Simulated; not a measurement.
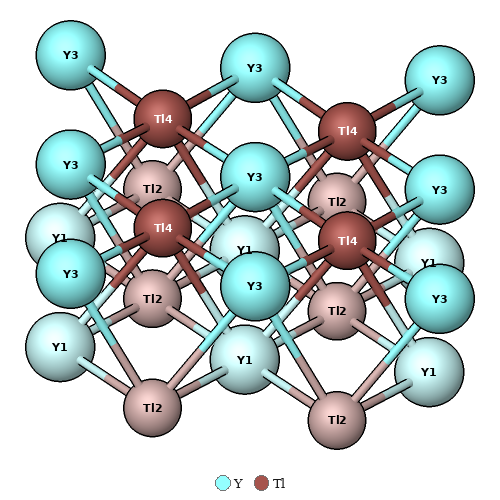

The system is Si on a YTl(110) slab cut from the Pm-3m phase, its upper half relaxed before the scan (4 atoms of substrate and one adsorbate in a 1 × 1 cell); the picture shows it without the atoms that are moved over the map. Si is moved over the surface cell at a fixed height above a rigid substrate; the origin of the map has the adsorbate above Y3; the height is held at 3.30 Å. Places are given modulo a cell vector. The map is drawn in real space over the plane of the surface. The scan uses a 4 × 4 grid; 9 points were computed and 7 follow by symmetry. All energies are given in meV relative to the lowest grid point. The runs have no spin polarisation, so an open-shell adsorbate far from the surface lies too high. With one adsorbate in each 1 × 1 cell, its nearest image is 3.7 Å away, so neighbouring adsorbates interact. At a fixed height the lowest place need not be the adsorption site. Theory: DFT PBE+D3(BJ), scalar-relativistic, plane waves, PAW. Settings: cutoff 420 eV, k-mesh 7×5×1, gaussian smearing 0.1 eV, no spin polarisation.

Range: position of Si5 along the first surface vector from 0.00 to 0.75; position of Si5 along the second surface vector from 0.00 to 0.75.

Q: What landscape does the calculation give?

A: The lowest grid point is at a bridge site between two Y atoms, over a second-layer Tl atom, (2/4, 0/4) of the cell vectors. The highest grid point, a bridge site between two Tl atoms, over a second-layer Y atom, (0/4, 2/4) of the cell vectors, lies 397 meV above the lowest. At the lowest point the adsorbate has 2 Y at 3.80 Å as nearest neighbours, at the highest 2 Tl at 3.85 Å.

```
second ↓, first →  0/4  1/4  2/4  3/4
              3/4  310  181   79  181
              2/4  397  258  144  258
              1/4  310  181   79  181
              0/4  260  128    0  128
```

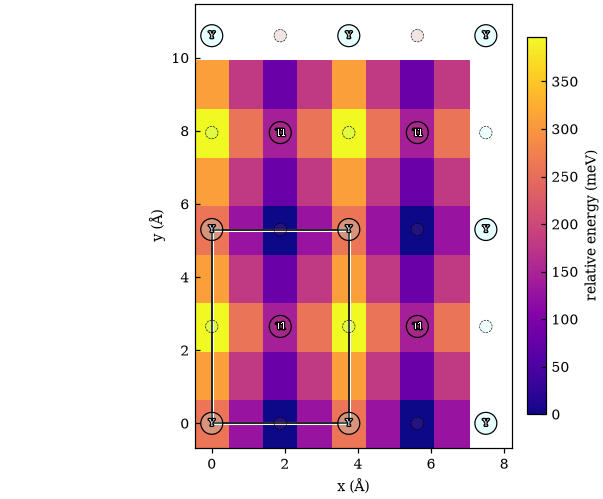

In the figure: one coloured cell a grid point, labelled circles for the atoms of the top layer and small ones for the second layer, the outline of one cell of the 2 × 2 shown.

Time for the 9 points that were run: 7.3 min on 1 thread of Intel(R) Xeon(R) Processor @ 2.50GHz (Skylake/Cascade Lake), on a shared host.
